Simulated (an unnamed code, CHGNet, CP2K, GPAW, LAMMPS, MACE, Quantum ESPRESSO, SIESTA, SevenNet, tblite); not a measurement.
## Quantum ESPRESSO on glassy 77Na2O-23TiO2 (mol %) (66 atoms): settings compared

How far do other settings of Quantum ESPRESSO move the forces in glassy 77Na2O-23TiO2 (mol %) (66 atoms)? One run of the same program serves as the yardstick.

Program: Quantum ESPRESSO 7.5. Level of theory: the method is named at each step. Results are calculated unless marked as measured.

### 1. The structure

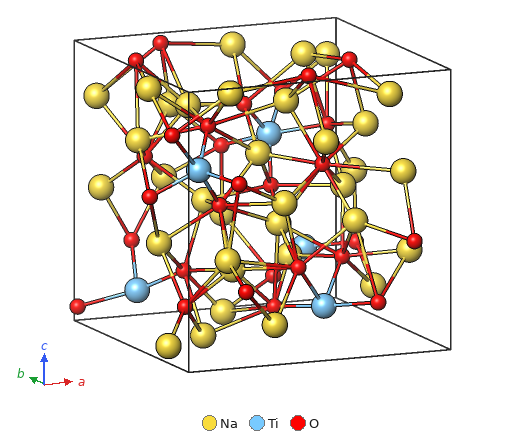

The cell as given, slightly off an axis (sodium yellow, titanium blue, oxygen red). Some periodic images of atoms are drawn too.

The cell holds 66 atoms: 34 Na, 5 Ti and 27 O. Cell: a = 9.229 Å, b = 9.229 Å, c = 9.229 Å, α = 90.0°, β = 90.0°, γ = 90.0°. 66 atoms (34 Na, 5 Ti, 27 O) placed at random at 3.15 g/cm³, melted at 4000 K for 10 ps at fixed volume with the Morse and Coulomb pair potential with partial charges (Pedone, Malavasi, Menziani, Cormack and Segre, J. Phys. Chem. B 110, 11780 (2006)). Quenched from 4000 K to 300 K at 10 K/ps and fixed volume, held 10 ps at zero pressure.

The yardstick, on the same geometry:

| Quantity | Value |
| --- | --- |
| method | Kohn-Sham DFT, PBE, SSSP efficiency 1.3.0 pseudopotentials, plane waves (Quantum ESPRESSO 7.5); sssp-pbe-1.3.0-efficiency, cutoffs 60/480 Ry, Γ point |
| r.m.s. force component | 0.6926 eV/Å |
| longest force | 3.616 eV/Å |
| pressure | 7.694 GPa |
| gap (highest filled to lowest empty level) | 2.301 eV |
| time | 3.9 min on 2 MPI ranks of Arm Neoverse V1, shared host |
| CPU time | 7.9 min |

### 2. PBE+D3(BJ), sssp-1.3.0-efficiency, 60/480 Ry

Method: Kohn-Sham DFT, PBE+D3(BJ), SSSP efficiency 1.3.0 pseudopotentials, plane waves.

pw.in

```
&control
  calculation = 'scf'
  pseudo_dir = './pseudo'
  outdir = './tmp'
  disk_io = 'none'
  tprnfor = .true.
  tstress = .true.
/
&system
  ibrav = 0
  nat = 66
  ntyp = 3
  ecutwfc = 60
  ecutrho = 480
  nosym = .true.
  occupations = 'smearing'
  smearing = 'fd'
  degauss = 0.003675
  vdw_corr = 'dft-d3'
  dftd3_version = 4
  dftd3_threebody = .false.
/
&electrons
  conv_thr = 3.3e-07
  electron_maxstep = 100
  mixing_beta = 0.4
  mixing_mode = 'plain'
  diagonalization = 'david'
/
ATOMIC_SPECIES
Na 22.990 Na.upf
Ti 47.867 Ti.upf
O 15.999 O.upf
CELL_PARAMETERS angstrom
9.22896 0.00000 0.00000
0.00000 9.22896 0.00000
0.00000 0.00000 9.22896
ATOMIC_POSITIONS crystal
Na 0.24669 0.22367 0.33706
Na 0.09726 0.98756 0.46990
Na 0.36640 0.45650 0.25361
Na 0.97124 0.29435 0.30472
Na 0.13853 0.57675 0.34288
Na 0.55484 0.48706 0.39866
Na 0.58903 0.96370 0.94357
Na 0.25248 0.21503 0.93558
Na 0.71523 0.63127 0.96290
Na 0.96858 0.76999 0.50050
Na 0.88089 0.14092 0.62055
Na 0.49692 0.52914 0.64520
Na 0.05938 0.94076 0.80801
Na 0.38009 0.11776 0.11686
Na 0.35439 0.97363 0.74824
Na 0.46334 0.75957 0.03808
Na 0.81536 0.51605 0.50687
Na 0.58960 0.14952 0.74795
Na 0.67647 0.66830 0.24025
Na 0.28917 0.53550 0.00912
Na 0.94741 0.55468 0.13073
Na 0.37379 0.71852 0.45209
Na 0.30710 0.70884 0.79818
Na 0.01831 0.21938 0.05198
Na 0.56252 0.99228 0.33929
Na 0.73421 0.22553 0.44060
Na 0.83903 0.16348 0.89578
Na 0.33522 0.98234 0.48896
Na 0.55749 0.42582 0.84641
Na 0.07620 0.61628 0.70830
Na 0.04037 0.44275 0.92743
Na 0.46422 0.22558 0.52450
Na 0.88271 0.81114 0.91356
Na 0.85876 0.41923 0.74179
Ti 0.65404 0.31552 0.12579
Ti 0.17502 0.85088 0.12123
Ti 0.85939 0.95460 0.20194
Ti 0.18973 0.34607 0.64234
Ti 0.66602 0.82097 0.64579
O 0.27210 0.45392 0.77402
O 0.18604 0.80962 0.60619
O 0.21731 0.99580 0.26993
O 0.69756 0.85725 0.13050
O 0.78787 0.39908 0.97849
O 0.26388 0.16364 0.62017
O 0.15289 0.38287 0.15109
O 0.86524 0.00713 0.39705
O 0.52224 0.23743 0.28853
O 0.66173 0.34522 0.62626
O 0.77821 0.96342 0.76090
O 0.29716 0.72271 0.20525
O 0.00557 0.98301 0.05220
O 0.53786 0.74670 0.77606
O 0.77280 0.42704 0.27303
O 0.62844 0.71890 0.48446
O 0.78806 0.14757 0.15857
[... 6 atom lines left out ...]
O 0.04770 0.25482 0.79479
O 0.02617 0.40058 0.55008
O 0.82782 0.68420 0.69268
O 0.54304 0.49638 0.09959
K_POINTS gamma
```

Started as:

```bash
$ OMP_NUM_THREADS=1 mpirun -np 2 pw.x -in pw.in > output.txt
```

What it wrote:

```text
Program PWSCF
     gamma-point specific algorithms are used
     Parallelization info
     sticks:   dense  smooth     PW     G-vecs:    dense   smooth      PW
     Min        5796    2894    728               470749   166389   20924
     Max        5801    2895    729               470752   166390   20927
     Sum       11597    5789   1457               941501   332779   41851
     bravais-lattice index     =            0
     lattice parameter (alat)  =      17.4402  a.u.
     unit-cell volume          =    5304.6275 (a.u.)^3
     number of atoms/cell      =           66
     number of atomic types    =            3
     number of electrons       =       528.00
     number of Kohn-Sham states=          317
     kinetic-energy cutoff     =      60.0000  Ry
     charge density cutoff     =     480.0000  Ry
     scf convergence threshold =      3.3E-07
     mixing beta               =       0.4000
     number of iterations used =            8  plain     mixing
     Exchange-correlation= SLA  PW   PBX  PBC
                           (   1   4   3   4   0   0   0)
     crystal axes: (cart. coord. in units of alat)
               a(1) = (   1.000000   0.000000   0.000000 )
               a(2) = (   0.000000   1.000000   0.000000 )
               a(3) = (   0.000000   0.000000   1.000000 )
     reciprocal axes: (cart. coord. in units 2 pi/alat)
               b(1) = (  1.000000  0.000000  0.000000 )
               b(2) = (  0.000000  1.000000  0.000000 )
               b(3) = (  0.000000  0.000000  1.000000 )
     PseudoPot. # 1 for Na:
     Pseudo is Ultrasoft, Zval =  9.0
     PseudoPot. # 2 for Ti:
     Pseudo is Ultrasoft + core correction, Zval = 12.0
     PseudoPot. # 3 for O :
     Pseudo is Projector augmented-wave + core cor, Zval =  6.0
     atomic species   valence    mass     pseudopotential
     Na                9.00    22.99000     Na( 1.00)
     Ti               12.00    47.86700     Ti( 1.00)
     O                 6.00    15.99900     O ( 1.00)
     No symmetry found
   Cartesian axes
     --------------------------------------------
     DFT-D3 Dispersion Correction (no 3-body):
     --------------------------------------------
       Reference C6 values for interpolation:
         atom   Coordination number   C6
         O          0.000            31.01
         O          0.993            25.63
         O          1.989            20.74
         Na         0.000          3216.06
         Na         0.968           372.21
         Ti         0.000          2723.84
         Ti         1.830           604.00
         Ti         3.868           643.18
       Values used:
         atom   Coordination number  R0_AB[au]  C6      C8
         Na        15.012            3.504    372.21  48432.19
         Na        13.813            3.504    372.21  48432.19
         Na        15.535            3.504    372.21  48432.19
         Na        14.433            3.504    372.21  48432.19
         Na        14.759            3.504    372.21  48432.19
         Na        14.323            3.504    372.21  48432.19
[...]
O          5.468            2.345     20.74    418.58
         O          6.007            2.345     20.74    418.58
         O          6.542            2.345     20.74    418.58
         Molecular C6 ( Ry / a.u.^6 ) =    771696.20
     number of k points=     1  Fermi-Dirac smearing, width (Ry)=  0.0037
                       cart. coord. in units 2pi/alat
        k(    1) = (   0.0000000   0.0000000   0.0000000), wk =   2.0000000
     Dense  grid:   470751 G-vectors     FFT dimensions: ( 125, 125, 125)
     Smooth grid:   166390 G-vectors     FFT dimensions: (  90,  90,  90)
     Check: negative core charge=   -0.000003
     Initial potential from superposition of free atoms
     starting charge     522.7859, renormalised to     528.0000
     negative rho (up, down):  7.123E-03 0.000E+00
     Starting wfcs are  328 randomized atomic wfcs
     Self-consistent Calculation
     iteration #  1     ecut=    60.00 Ry     beta= 0.40
     negative rho (up, down):  6.465E-03 0.000E+00
     total energy              =   -4964.09869658 Ry
     estimated scf accuracy    <      16.52185702 Ry
     iteration #  2     ecut=    60.00 Ry     beta= 0.40
     negative rho (up, down):  6.418E-03 0.000E+00
     total energy              =   -4967.64619090 Ry
     estimated scf accuracy    <       1.44620741 Ry
     iteration #  3     ecut=    60.00 Ry     beta= 0.40
     negative rho (up, down):  6.943E-03 0.000E+00
     total energy              =   -4967.78459165 Ry
     estimated scf accuracy    <       0.43121080 Ry
     iteration #  4     ecut=    60.00 Ry     beta= 0.40
     negative rho (up, down):  6.964E-03 0.000E+00
     total energy              =   -4967.80251144 Ry
     estimated scf accuracy    <       0.12815448 Ry
     iteration #  5     ecut=    60.00 Ry     beta= 0.40
     negative rho (up, down):  6.994E-03 0.000E+00
     total energy              =   -4967.81188024 Ry
     estimated scf accuracy    <       0.03270638 Ry
     iteration #  6     ecut=    60.00 Ry     beta= 0.40
[...]
total energy              =   -4967.81645903 Ry
     estimated scf accuracy    <       0.00251318 Ry
[...]
total energy              =   -4967.81720413 Ry
[...]
iteration # 11     ecut=    60.00 Ry     beta= 0.40
[...]
total energy              =   -4967.81720831 Ry
     estimated scf accuracy    <       0.00000154 Ry
     iteration # 12     ecut=    60.00 Ry     beta= 0.40
[...]
total energy              =   -4967.81720908 Ry
     estimated scf accuracy    <       0.00000048 Ry
     iteration # 13     ecut=    60.00 Ry     beta= 0.40
     negative rho (up, down):  6.918E-03 0.000E+00
     End of self-consistent calculation
          k = 0.0000 0.0000 0.0000 ( 20926 PWs)   bands (ev):
   -50.1418 -50.1150 -49.9167 -49.8926 -49.8775 -45.9088 -45.8985 -45.8479
   -45.7178 -45.5571 -45.5461 -45.5002 -45.4375 -45.4355 -45.3344 -45.2842
   -45.2797 -45.2587 -45.1723 -45.1578 -45.1219 -45.0943 -45.0703 -45.0079
   -44.9846 -44.9645 -44.9107 -44.9091 -44.8451 -44.8417 -44.8215 -44.6986
   -44.6857 -44.6395 -44.5323 -44.5259 -44.5211 -44.4945 -44.3996 -26.4832
   -26.4787 -26.4160 -26.3807 -26.3763 -26.3654 -26.3572 -26.3372 -26.3236
[...]
11.1502  11.2037  11.3229  11.4856  11.7804  11.8486  12.0681  12.1463
    12.2332  12.3257  12.4513  12.5512  12.6610  12.7040  12.8141  12.8837
    12.9682  13.0455  13.1040  13.2018  13.3751  13.5624  13.6265  13.7541
    13.7998  14.0909  14.1228  14.3410  14.4040
     the Fermi energy is     7.1589 ev
!    total energy              =   -4967.81720936 Ry
     estimated scf accuracy    <       0.00000006 Ry
     smearing contrib. (-TS)   =      -0.00000000 Ry
     internal energy E=F+TS    =   -4967.81720936 Ry
     The total energy is F=E-TS. E is the sum of the following terms:
     one-electron contribution =   -2716.74104754 Ry
     hartree contribution      =    1572.00391071 Ry
     xc contribution           =    -784.13024389 Ry
     ewald contribution        =   -2780.81748152 Ry
     DFT-D3 Dispersion         =      -1.26888367 Ry
     one-center paw contrib.   =    -256.86346345 Ry
     convergence has been achieved in  13 iterations
     negative rho (up, down):  6.918E-03 0.000E+00
     Forces acting on atoms (cartesian axes, Ry/au):
     atom    1 type  1   force =     0.00227788    0.02427060   -0.00015170
     atom    2 type  1   force =    -0.03390581    0.01196016   -0.00979205
     atom    3 type  1   force =    -0.01693694   -0.01500542   -0.03132336
     atom    4 type  1   force =    -0.01318623    0.00043120    0.00828589
     atom    5 type  1   force =    -0.00726403   -0.00351202    0.00418342
     atom    6 type  1   force =     0.03982080   -0.03791083   -0.00538696
[...]
atom   64 type  3   force =    -0.05307456    0.02788713   -0.04931189
     atom   65 type  3   force =     0.03334937   -0.02158296    0.01630315
     atom   66 type  3   force =    -0.03057915    0.04124006   -0.01886753
     Total force =     0.378650     Total SCF correction =     0.000570
     Computing stress (Cartesian axis) and pressure
     negative rho (up, down):  6.918E-03 0.000E+00
          total   stress  (Ry/bohr**3)                   (kbar)     P=       41.20
   0.00029506  -0.00002875   0.00001045           43.40       -4.23        1.54
  -0.00002875   0.00017199  -0.00003775           -4.23       25.30       -5.55
   0.00001045  -0.00003775   0.00037313            1.54       -5.55       54.89
     Message from routine punch:
     Nothing written, as per user request (disk_io='none')
```

Elapsed: 3.9 min, on 2 MPI ranks of Arm Neoverse V1, shared host; peak memory 2.1 GiB.

Banners, paths, timers and routine set-up lines are dropped from the logs unmarked, and long logs keep their key lines alone; longer cuts are marked.

Compared with the plane-wave run:

```yaml
r_m_s_force_component: 0.6919 eV/Å
r_m_s_difference_of_force_components: 2.485 meV/Å
longest_difference_of_force_vectors: 8.68 meV/Å
force_difference_over_r_m_s_force: 0.3588 %
slope_of_forces_against_the_reference_s: 0.999
correlation_of_force_components: 1
spacing_of_highest_filled_and_lowest_empty_level: 2.301 eV
gap_difference: 0 eV
pressure: 4.12 GPa
pressure_difference: -3.575 GPa
```

Length of the force difference by element (eV/Å):

```csv
element,atoms,mean,most
Na,34,0.0043,0.0087
O,27,0.0032,0.0053
Ti,5,0.0052,0.0079
```

Levels nearest the highest filled one (eV from it): -0.56, -0.53, -0.50, -0.40, -0.35, -0.34, -0.28, -0.23, -0.12, -0.09, -0.05, 0.00, 2.30, 3.27, 3.40, 3.40, 3.50, 3.60, 3.63, 3.68, 3.76, 3.80, 3.88, 4.00.

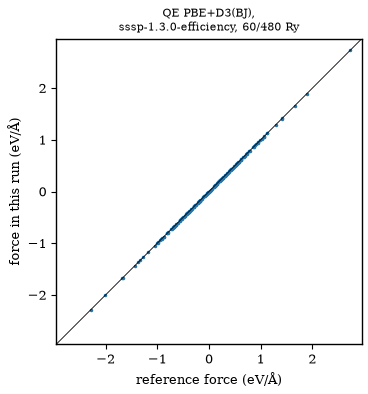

Force components against those of the reference; the line marks equality.

The surroundings of Ti39, one of the 5 Ti atoms, nearest first, numbered as they follow in the input and with coordinates relative to it.

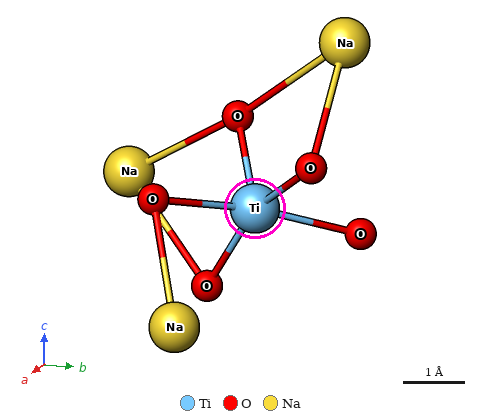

The atoms of the table, within 3.1 Å (arrows a, b, c point along x, y, z); some may hide others; the central atom is ringed.

```csv
atom,x,y,z,distance (Å),bonds,Fx,Fy,Fz (eV/Å)
Ti39,0.00,0.00,0.00,0.00,5,0.89,0.55,1.41
O55,-0.35,-0.94,-1.49,1.80,7,-0.87,-1.67,-2.28
O53,-1.18,-0.69,1.20,1.82,7,-0.66,-0.70,1.66
O58,-1.03,1.49,-0.58,1.90,6,-0.99,0.78,-0.56
O50,1.04,1.31,1.06,1.98,7,0.37,0.87,0.20
O65,1.49,-1.26,0.43,2.00,7,0.86,-0.55,0.42
Na12,-1.56,-2.69,-0.01,3.11,5,-0.39,0.53,-0.42
Na7,-0.71,1.32,2.75,3.13,5,0.50,0.42,0.14
Na10,2.79,-0.47,-1.34,3.13,4,-0.93,0.34,-0.46
```

Forces lie 0.36 % from the reference's, at 0.98 times its CPU time.

### 3. PBE, gbrv-1.5, 40/200 Ry

Method: Kohn-Sham DFT, PBE, GBRV 1.5 ultrasoft pseudopotentials, plane waves.

The pseudopotential files are exchanged too: ./pseudo now holds the set gbrv-pbe-1.5.

Edit pw.in of step 2 so:

```diff
@@ -12,4 +12,4 @@
   ntyp = 3
-  ecutwfc = 60
-  ecutrho = 480
+  ecutwfc = 40
+  ecutrho = 200
   nosym = .true.
@@ -18,5 +18,2 @@
   degauss = 0.003675
-  vdw_corr = 'dft-d3'
-  dftd3_version = 4
-  dftd3_threebody = .false.
 /
```

What it wrote:

```text
[banner, memory and clock lines left out]
Program PWSCF
     gamma-point specific algorithms are used
     bravais-lattice index     =            0
     lattice parameter (alat)  =      17.4402  a.u.
     unit-cell volume          =    5304.6275 (a.u.)^3
[... lines left out ...]
     number of k points=     1  Fermi-Dirac smearing, width (Ry)=  0.0037
[... lines left out ...]
     total energy              =   -4709.95898264 Ry
[... lines left out ...]
     total energy              =   -4713.41864562 Ry
[... lines left out ...]
     total energy              =   -4713.55101728 Ry
[... lines left out ...]
     total energy              =   -4713.58150858 Ry
[... lines left out ...]
     total energy              =   -4713.58151018 Ry
[... lines left out ...]
     the Fermi energy is     7.1552 ev
!    total energy              =   -4713.58151048 Ry
[... lines left out ...]
     internal energy E=F+TS    =   -4713.58151048 Ry
     The total energy is F=E-TS. E is the sum of the following terms:
     one-electron contribution =   -2726.94087958 Ry
     hartree contribution      =    1574.61380380 Ry
     xc contribution           =    -780.43695314 Ry
     ewald contribution        =   -2780.81748156 Ry
     convergence has been achieved in  12 iterations
     negative rho (up, down):  6.230E-03 0.000E+00
     Forces acting on atoms (cartesian axes, Ry/au):
     atom    1 type  1   force =     0.00249822    0.02444255   -0.00018889
     atom    2 type  1   force =    -0.03371315    0.01183968   -0.00979700
     atom    3 type  1   force =    -0.01694126   -0.01507646   -0.03131471
[...]
atom   65 type  3   force =     0.03408716   -0.02210998    0.01648332
     atom   66 type  3   force =    -0.03110468    0.04223006   -0.01908041
     Total force =     0.384491     Total SCF correction =     0.001294
     Computing stress (Cartesian axis) and pressure
     negative rho (up, down):  6.230E-03 0.000E+00
          total   stress  (Ry/bohr**3)                   (kbar)     P=       80.57
   0.00056265  -0.00002937   0.00001129           82.77       -4.32        1.66
  -0.00002937   0.00043963  -0.00003754           -4.32       64.67       -5.52
   0.00001129  -0.00003754   0.00064073            1.66       -5.52       94.26
     Message from routine punch:
     Nothing written, as per user request (disk_io='none')
```

It took 1.8 min on 2 MPI ranks; peak memory 0.78 GiB.

Compared with the plane-wave run:

```
r.m.s. force component                           : 0.7025 eV/Å
r.m.s. difference of force components            : 13.15 meV/Å
longest difference of force vectors              : 78.92 meV/Å
force difference over r.m.s. force               : 1.899 %
slope of forces against the reference's          : 1.014
correlation of force components                  : 0.9999
gap (highest filled to lowest empty level) : 2.313 eV
gap difference                                   : 0.0124 eV
pressure                                         : 8.057 GPa
pressure difference                              : 0.3624 GPa
```

Against the first run (0.36 %), the force difference from the reference is 1.9 %, at 0.47 times the CPU time.

### 4. Another try, on a changed input

The pseudopotential files are exchanged too: ./pseudo now holds the set sssp-pbe-1.3.0-efficiency.

Edit pw.in of step 3 so:

```diff
@@ -10,6 +10,6 @@
   ibrav = 0
-  nat = 66
+  nat = 67
   ntyp = 3
-  ecutwfc = 40
-  ecutrho = 200
+  ecutwfc = 60
+  ecutrho = 480
   nosym = .true.
@@ -21,3 +21,3 @@
   conv_thr = 3.3e-07
-  electron_maxstep = 100
+  electron_maxstep = 50
   mixing_beta = 0.4
```

What it wrote:

```text
Program PWSCF
 %%%%%%%%%%%%%%%%%%%%%%%%%%%%%%%%%%%%%%%%%%%%%%%%%%%%%%%%%%%%%%%%%%%%%%%%%%%%%%
     Error in routine read_cards (67):
     wrong number of columns in ATOMIC_POSITIONS
 %%%%%%%%%%%%%%%%%%%%%%%%%%%%%%%%%%%%%%%%%%%%%%%%%%%%%%%%%%%%%%%%%%%%%%%%%%%%%%
```

Elapsed: 0.49 s, on 2 MPI ranks; peak memory 0.2 GiB.

The program stopped at the start. The fault in the input: a wrong count of atoms (nat = 66 written as nat = 67).

### 5. All runs compared

Differences are against the plane-wave reference, forces as r.m.s. over components; share is that over the reference's r.m.s. force, slope the least-squares factor from reference forces to these. Total energies of different programs have different zeros and aren't compared.

```csv
run,"Δ force, r.m.s. (meV/Å)",share (%),slope,Δ pressure (GPa),Δ gap (eV),cores,CPU time,memory (GiB)
reference,-,-,-,-,-,2,7.9 min,2.1
"QE PBE+D3(BJ), sssp-1.3.0-efficiency, 60/480 Ry",2.48,0.359,0.999,-3.57,0,2,7.7 min,2.1
"QE PBE, gbrv-1.5, 40/200 Ry",13.2,1.90,1.014,0.362,0.0124,2,3.6 min,0.78
```

CPU time is summed over cores on a shared host, where runs went side by side, so it is rough. Symmetry, cutoffs, thresholds, outputs and thread counts weren't matched or tuned between programs; memory under MPI is the largest rank's times the ranks.

### 6. Results

```
nearest in forces : QE PBE+D3(BJ), sssp-1.3.0-efficiency, 60/480 Ry, 0.36 %
its CPU time      : 7.7 min
```

**Reading.** PBE on plane waves or a grid with other potentials, cutoffs or grids differs from the reference by 1.9 % (QE PBE, gbrv-1.5, 40/200 Ry) of the r.m.s. force; this holds the reference's own error, so differences of a few per cent don't tell which side is nearer the exact PBE result. In the reference's own program, potentials and cutoffs, a change of model alone moves forces by 0.36 % (QE PBE+D3(BJ), sssp-1.3.0-efficiency, 60/480 Ry). One electronic-structure run takes under half the reference's CPU time: QE PBE, gbrv-1.5, 40/200 Ry, at 1.9 % in 3.6 min against 7.9 min. PBE gaps agree with the reference's 2.30 eV within 0.013 eV. The reference's pressure holds the uncorrected Pulay stress of its 60 Ry basis, so small pressure differences, and their order, may be the reference's own error. The quench rate of 10 K/ps is many orders above laboratory rates, so the cell is likely richer in defects and strain than a real sample. The network of bonds at the start is that of the classical potential that made the cell, and needn't be the one that DFT or experiment would give. The electronic-structure runs sample only Γ, in a cell whose shortest periodic width is 9 Å.

[Also dropped from logs without a mark: logging warnings of Python, and SIESTA's first energy breakdown and zero terms.]

[Logs are printed without paths, hosts, clocks, repeated set-up lines and the standing remarks that a program may print on its own settings, such as how far it seeks lower states.]

[Hosts, paths, dates, database ids (printed as entryN), source tags and the programs' standing remarks are cut or masked in the printed files.]
